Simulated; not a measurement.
# How the lattice of Ca takes up heat

Ca, cubic, space group Fm3̄m (No. 225), with a = 5.453 Å. The phonons behind the curve were computed with PBEsol by density-functional perturbation theory on 4 × 4 × 4 wavevectors (a plane-wave cutoff of 925 eV and 16 × 16 × 16 k-points), at the computed lattice constants.

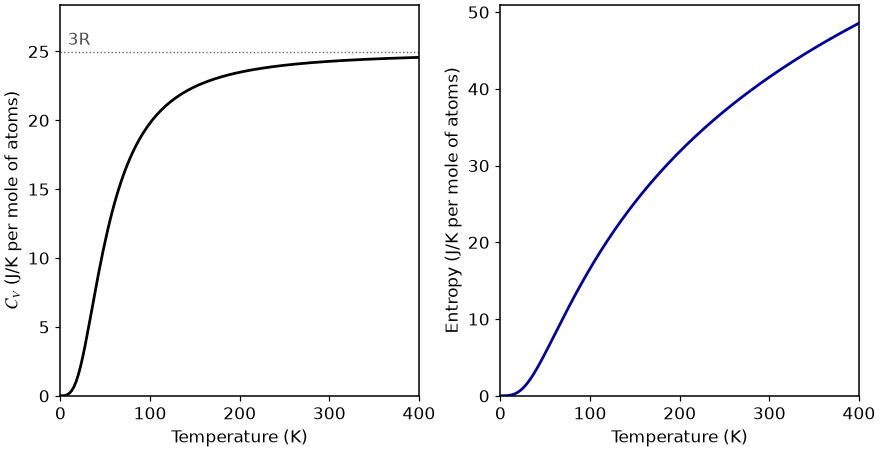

At 300 K the heat capacity is 24.3 J/K per mole of atoms, 97 % of the classical 3R = 24.9. Half of 3R is reached at 54 K and 90 % at 150 K. The highest phonon frequency is 171 cm⁻¹, which corresponds to 246 K: far below that temperature the stiffest modes are hardly excited. The vibrational entropy at 300 K is 41.5 J/K per mole of atoms. The calculation is harmonic and at constant volume, so a measured heat capacity at constant pressure lies somewhat higher at high temperature.

The run (DFPT phonons, PBEsol, Ca, 1 atom, k-mesh 16×16×16, cutoff 925.2 eV, q-mesh 4×4×4) took 32 min on 4 threads of Arm Neoverse V2, shared host.
